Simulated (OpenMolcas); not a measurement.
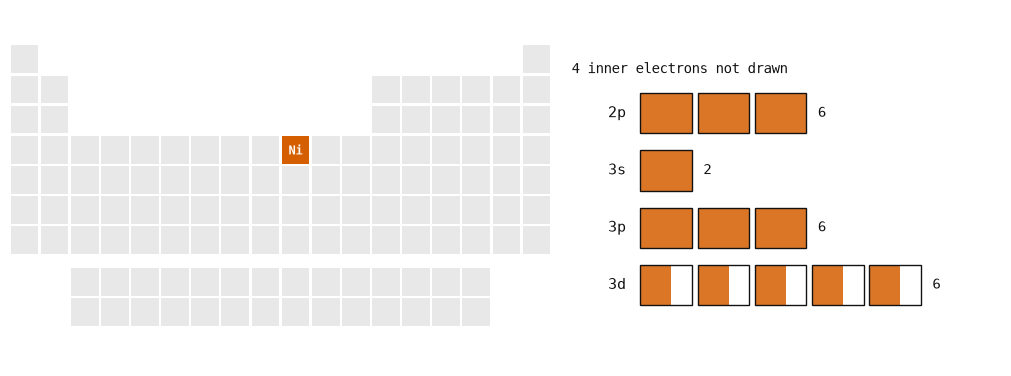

Figure 1. Left, the place of nickel in the periodic table; right, the outer shells of the leading configuration of the lowest level: a box for each of the 2l + 1 orbitals, shaded by the share of the shell that is filled, with the electron count at the right.

**Run report: Ni⁴⁺, multiconfigurational calculation (part 1 of 2)**

System: Ni⁴⁺, among 5 point charges of −1.62 e at 1.92 Å, trigonal bipyramid (D3h), axial distortion 0.88, whose field is part of the energies.
Method: state-averaged CASSCF, active space 6 electrons in the shell 3d, basis ANO-RCC-VDZP, DKH2 scalar Hamiltonian, spin-orbit coupling by RASSI with atomic mean-field integrals (OpenMolcas).

### Summary

- outcome: converged
- energy of the lowest spin-free term: −1524.43390 hartree
- energy of the lowest spin-orbit level: −1524.43822 hartree
- largest spread among components of a term: 0.0 cm⁻¹
- hardware: 1 thread of Intel Xeon (Granite Rapids), 64 GiB of memory available, shared host
- wall time: 19 s

### Notes

Without dynamic correlation the splittings between terms come out too large, often by 20 to 50 %. Caveats: point charges lack covalency, field too small at true ligand charges; small active space favours high spin, ground spin may be wrong.

### Input
```
&GATEWAY
Coord
1

Ni 0.0 0.0 0.0
Basis=ANO-RCC-VDZP
Group=NoSym
NoMove
AngMom=0.0 0.0 0.0
AMFI
XField
5 Angstrom 0
1.920000 0.000000 0.000000 -1.620000
-0.960000 1.662769 0.000000 -1.620000
-0.960000 -1.662769 0.000000 -1.620000
0.000000 0.000000 1.689600 -1.620000
0.000000 0.000000 -1.689600 -1.620000
&SEWARD
&RASSCF
FileOrb=start.orb
Symmetry=1
Spin=5
nActEl=6 0 0
Inactive=9
Ras2=5
CIRoot=5 5 1
SDav=5
CIMx=300
Iter=120 100
PrWF=0.3
OrbListing=Nothing
MaxOrb=0
>>> COPY $Project.JobIph JOB001
&RASSCF
FileOrb=start.orb
Symmetry=1
Spin=3
nActEl=6 0 0
Inactive=9
Ras2=5
CIRoot=45 45 1
SDav=45
CIMx=300
Iter=120 100
PrWF=0.3
OrbListing=Nothing
MaxOrb=0
>>> COPY $Project.JobIph JOB002
&RASSCF
FileOrb=start.orb
Symmetry=1
Spin=1
nActEl=6 0 0
Inactive=9
Ras2=5
CIRoot=50 50 1
SDav=50
CIMx=300
Iter=120 100
PrWF=0.3
OrbListing=Nothing
MaxOrb=0
>>> COPY $Project.JobIph JOB003
&RASSI
NrOfJobIphs=3 5 45 50
1 2 3 4 5
1 2 3 4 5 6 7 8 9 10 11 12 13 14 15 16 17 18 19 20 21 22 23 24 25 26 27
28 29 30 31 32 33 34 35 36 37 38 39 40 41 42 43 44 45
1 2 3 4 5 6 7 8 9 10 11 12 13 14 15 16 17 18 19 20 21 22 23 24 25 26 27
28 29 30 31 32 33 34 35 36 37 38 39 40 41 42 43 44 45 46 47 48 49 50
IphNames
JOB001
JOB002
JOB003
EJob
SpinOrbit
DIPRint=1.0
SOCoupling=1000.0
Subsets=2
Property=9
'ANGMOM' 1 'ANGMOM' 2 'ANGMOM' 3 'MLTPL  1' 1 'MLTPL  1' 2 'MLTPL  1' 3
'AMFI' 1 'AMFI' 2 'AMFI' 3
SOProperty=3
'ANGMOM' 1 'ANGMOM' 2 'ANGMOM' 3
```

The file start.orb holds starting orbitals from an earlier step. A driver script formed the levels outside the program, from RASSI's spin-orbit matrix and the active-space energies, averaged over the components of each term or state.

Launched with:
```bash
OMP_NUM_THREADS=1 MOLCAS_MEM=1689 MOLCAS_PROJECT=a pymolcas a.inp > a.log  # once for each step of the input, in one work folder
```

### Output (extracts)
```
--- SEWARD ---
Basis set label: NI.ANO-RCC...5S4P2D1F.

      Electronic valence basis set:
      ------------------
      Associated Effective Charge  28.000000 au
      Associated Actual Charge     28.000000 au
      Nuclear Model: Point charge

      Shell  nPrim  nBasis  Cartesian Spherical Contaminant
         s      21       5        X
         p      15       4        X
         d      10       2                 X
         f       6       1                 X
                  Relativistic Douglas-Kroll-Hess integrals:
                    - DKH order of Hamiltonian: 2
                    - DKH order of Properties : 0
                  Atomic mean-field integrals
--- RASSCF ---
Wave function specifications:
      -----------------------------

      Number of closed shell electrons          18
      Number of electrons in active shells       6
      Max number of holes in RAS1 space          0
      Max nr of electrons in RAS3 space          0
      Number of inactive orbitals                9
      Number of active orbitals                  5
      Number of secondary orbitals              20
      Spin quantum number                      2.0
      State symmetry                             1
Orbital specifications:
      -----------------------

      Symmetry species                           1
                                                 a
      Frozen orbitals                            0
      Inactive orbitals                          9
      Active orbitals                            5
      RAS1 orbitals                              0
      RAS2 orbitals                              5
      RAS3 orbitals                              0
      Secondary orbitals                        20
      Deleted orbitals                           0
      Number of basis functions                 34
      Number of CSFs                             5
      Number of root(s) required                 5
      Iter CI   SX   CI       RASSCF       Energy    max ROT     max BLB   max BLB  Level Ln srch  Step   QN
          iter iter root      energy       change     param      element    value   shift minimum  type update
 Nr of preliminary CI iterations:   1
      Total energies have been shifted. Add                -1000.00 au
        1   1    7    0  -523.53378234    0.00E+00  -2.14E-01*  12  25 1  9.03E-01*  0.00   0.00    SX    NO
        2   1    6    0  -524.37437784   -8.41E-01* -3.92E-02    8  21 1  4.10E-01*  0.00   0.00    SX    NO
        3   1    6    0  -524.41072616   -3.63E-02* -3.32E-02    9  22 1 -1.02E-01*  0.00   0.00    SX    NO
        4   1    6    0  -524.41832995   -7.60E-03* -1.82E-02    8  21 1  7.65E-02*  0.00   0.00    SX    NO
        5   1    6    0  -524.42069291   -2.36E-03* -6.74E-03    9  22 1 -4.31E-02*  0.00   0.62    QN   YES
        6   1    5    0  -524.42205237   -1.36E-03* -3.18E-04    9  22 1 -1.29E-03*  0.00   1.04    QN   YES
        7   1    3    0  -524.42205457   -2.20E-06*  4.34E-06    8  21 1  6.04E-05   0.00   1.00    QN   YES
        8   1    3    0  -524.42205457   -1.47E-09  -8.90E-07    8  21 1  7.42E-06   0.00   1.14    QN   YES
      Convergence after  8 iterations
        9   1    3    0  -524.42205457   -3.07E-11  -8.90E-07    8  10 1 -2.33E-07   0.00   1.14    QN   YES
      Natural orbitals and occupation numbers for root  1
      sym 1:   2.000000   1.000000   1.000000   1.000000   1.000000
      Natural orbitals and occupation numbers for root  2
      sym 1:   1.000000   1.000000   1.000000   1.000000   2.000000
      Natural orbitals and occupation numbers for root  3
      sym 1:   1.000000   2.000000   1.000000   1.000000   1.000000
::    RASSCF root number  1 Total energy:  -1524.43389782
::    RASSCF root number  2 Total energy:  -1524.43389782
::    RASSCF root number  3 Total energy:  -1524.42067847
::    RASSCF root number  4 Total energy:  -1524.42067847
::    RASSCF root number  5 Total energy:  -1524.40112024
--- RASSCF ---
Wave function specifications:
      -----------------------------

      Number of closed shell electrons          18
      Number of electrons in active shells       6
      Max number of holes in RAS1 space          0
      Max nr of electrons in RAS3 space          0
      Number of inactive orbitals                9
      Number of active orbitals                  5
      Number of secondary orbitals              20
      Spin quantum number                      1.0
      State symmetry                             1
Orbital specifications:
      -----------------------

      Symmetry species                           1
                                                 a
      Frozen orbitals                            0
      Inactive orbitals                          9
      Active orbitals                            5
      RAS1 orbitals                              0
      RAS2 orbitals                              5
      RAS3 orbitals                              0
      Secondary orbitals                        20
      Deleted orbitals                           0
      Number of basis functions                 34
      Number of CSFs                            45
      Number of root(s) required                45
      Iter CI   SX   CI       RASSCF       Energy    max ROT     max BLB   max BLB  Level Ln srch  Step   QN
          iter iter root      energy       change     param      element    value   shift minimum  type update
 Nr of preliminary CI iterations:   1
      Total energies have been shifted. Add                -1000.00 au
        1   1    6    0  -524.21875626    0.00E+00  -9.07E-03   12  25 1 -2.41E-02*  0.00   0.00    SX    NO
        2   1    6    0  -524.21939337   -6.37E-04* -3.79E-03    9  22 1 -1.92E-02*  0.00   0.00    SX    NO
        3   1    6    0  -524.21951384   -1.20E-04* -2.49E-03    9  22 1  9.21E-03*  0.00   0.00    SX    NO
        4   1    5    0  -524.21955542   -4.16E-05* -1.48E-03    9  22 1 -5.85E-03*  0.00   0.00    SX    NO
        5   1    5    0  -524.21957060   -1.52E-05* -5.57E-04    9  22 1  3.49E-03*  0.00   0.62    QN   YES
        6   1    3    0  -524.21957925   -8.65E-06*  1.18E-06    9  22 1  4.87E-06   0.00   1.00    QN   YES
        7   1    2    0  -524.21957925   -3.16E-11  -2.62E-08    7  21 1 -2.31E-07   0.00   1.01    QN   YES
      Convergence after  7 iterations
        8   1    2    0  -524.21957925   -6.82E-13  -2.62E-08    8  20 1 -3.10E-08   0.00   1.01    QN   YES
      Natural orbitals and occupation numbers for root  1
      sym 1:   1.603020   1.199214   0.395531   1.603020   1.199214
      Natural orbitals and occupation numbers for root  2
      sym 1:   1.188889   1.287088   0.675720   1.548082   1.300221
      Natural orbitals and occupation numbers for root  3
      sym 1:   1.548082   1.286900   0.675724   1.188889   1.300405
::    RASSCF root number  1 Total energy:  -1524.30103556
::    RASSCF root number  2 Total energy:  -1524.29856952
::    RASSCF root number  3 Total energy:  -1524.29856952
::    RASSCF root number  4 Total energy:  -1524.29673432
::    RASSCF root number  5 Total energy:  -1524.29672424
::    RASSCF root number  6 Total energy:  -1524.29438096
::    RASSCF root number  7 Total energy:  -1524.29438096
::    RASSCF root number  8 Total energy:  -1524.28974741
::    RASSCF root number  9 Total energy:  -1524.28974741
::    RASSCF root number 10 Total energy:  -1524.28926972
::    RASSCF root number 11 Total energy:  -1524.28926972
::    RASSCF root number 12 Total energy:  -1524.28433343
::    RASSCF root number 13 Total energy:  -1524.27606163
::    RASSCF root number 14 Total energy:  -1524.27606163
::    RASSCF root number 15 Total energy:  -1524.27037330
::    RASSCF root number 16 Total energy:  -1524.27037330
::    RASSCF root number 17 Total energy:  -1524.26973014
::    RASSCF root number 18 Total energy:  -1524.26973014
::    RASSCF root number 19 Total energy:  -1524.26778828
::    RASSCF root number 20 Total energy:  -1524.26777490
::    RASSCF root number 21 Total energy:  -1524.26234986
::    RASSCF root number 22 Total energy:  -1524.25732183
::    RASSCF root number 23 Total energy:  -1524.25730577
::    RASSCF root number 24 Total energy:  -1524.25692330
::    RASSCF root number 25 Total energy:  -1524.25692330
::    RASSCF root number 26 Total energy:  -1524.25449557
::    RASSCF root number 27 Total energy:  -1524.25279982
::    RASSCF root number 28 Total energy:  -1524.25279982
::    RASSCF root number 29 Total energy:  -1524.24716894
::    RASSCF root number 30 Total energy:  -1524.24716894
--- RASSCF ---
Wave function specifications:
      -----------------------------

      Number of closed shell electrons          18
      Number of electrons in active shells       6
      Max number of holes in RAS1 space          0
      Max nr of electrons in RAS3 space          0
      Number of inactive orbitals                9
      Number of active orbitals                  5
      Number of secondary orbitals              20
      Spin quantum number                      0.0
      State symmetry                             1
Orbital specifications:
      -----------------------

      Symmetry species                           1
                                                 a
      Frozen orbitals                            0
      Inactive orbitals                          9
      Active orbitals                            5
      RAS1 orbitals                              0
      RAS2 orbitals                              5
      RAS3 orbitals                              0
      Secondary orbitals                        20
      Deleted orbitals                           0
      Number of basis functions                 34
      Number of CSFs                            50
      Number of root(s) required                50
      Iter CI   SX   CI       RASSCF       Energy    max ROT     max BLB   max BLB  Level Ln srch  Step   QN
          iter iter root      energy       change     param      element    value   shift minimum  type update
 Nr of preliminary CI iterations:   1
      Total energies have been shifted. Add                -1000.00 au
        1   1    6    0  -524.11875329    0.00E+00   4.39E-03   11  23 1  1.15E-02*  0.00   0.00    SX    NO
        2   1    5    0  -524.11891258   -1.59E-04*  1.85E-03    9  22 1 -9.62E-03*  0.00   0.00    SX    NO
        3   1    5    0  -524.11894270   -3.01E-05*  1.22E-03    9  22 1  4.62E-03*  0.00   0.00    SX    NO
        4   1    5    0  -524.11895319   -1.05E-05*  7.23E-04    9  22 1 -2.95E-03*  0.00   0.00    SX    NO
        5   1    5    0  -524.11895702   -3.84E-06*  2.73E-04    9  22 1  1.76E-03*  0.00   0.62    QN   YES
        6   1    2    0  -524.11895923   -2.21E-06* -3.79E-07   11  23 1  1.39E-06   0.00   1.00    QN   YES
        7   1    2    0  -524.11895923   -5.00E-12   4.48E-08    7  21 1 -1.61E-07   0.00   1.01    QN   YES
      Convergence after  7 iterations
        8   1    2    0  -524.11895923    2.50E-12   4.48E-08    9  22 1 -1.19E-08   0.00   1.01    QN   YES
      Natural orbitals and occupation numbers for root  1
      sym 1:   1.311929   1.387707   1.311929   0.600734   1.387701
      Natural orbitals and occupation numbers for root  2
      sym 1:   1.927531   1.000086   0.145041   1.927249   1.000093
      Natural orbitals and occupation numbers for root  3
      sym 1:   1.927249   1.000090   0.145041   1.927531   1.000089
::    RASSCF root number  1 Total energy:  -1524.23468769
::    RASSCF root number  2 Total energy:  -1524.23417100
::    RASSCF root number  3 Total energy:  -1524.23417100
::    RASSCF root number  4 Total energy:  -1524.23301852
::    RASSCF root number  5 Total energy:  -1524.23301852
::    RASSCF root number  6 Total energy:  -1524.23230120
::    RASSCF root number  7 Total energy:  -1524.23229311
::    RASSCF root number  8 Total energy:  -1524.23117180
::    RASSCF root number  9 Total energy:  -1524.23117179
::    RASSCF root number 10 Total energy:  -1524.22236028
::    RASSCF root number 11 Total energy:  -1524.22236028
::    RASSCF root number 12 Total energy:  -1524.22103928
::    RASSCF root number 13 Total energy:  -1524.22103928
::    RASSCF root number 14 Total energy:  -1524.21128812
::    RASSCF root number 15 Total energy:  -1524.21068932
::    RASSCF root number 16 Total energy:  -1524.21068932
::    RASSCF root number 17 Total energy:  -1524.20900417
::    RASSCF root number 18 Total energy:  -1524.20900417
::    RASSCF root number 19 Total energy:  -1524.20770663
::    RASSCF root number 20 Total energy:  -1524.20769642
::    RASSCF root number 21 Total energy:  -1524.20428364
::    RASSCF root number 22 Total energy:  -1524.20428364
::    RASSCF root number 23 Total energy:  -1524.18447946
::    RASSCF root number 24 Total energy:  -1524.17159227
::    RASSCF root number 25 Total energy:  -1524.17159227
::    RASSCF root number 26 Total energy:  -1524.15646735
::    RASSCF root number 27 Total energy:  -1524.15646734
::    RASSCF root number 28 Total energy:  -1524.15463344
::    RASSCF root number 29 Total energy:  -1524.13288051
::    RASSCF root number 30 Total energy:  -1524.12750144
```

(Continued in part 2.)
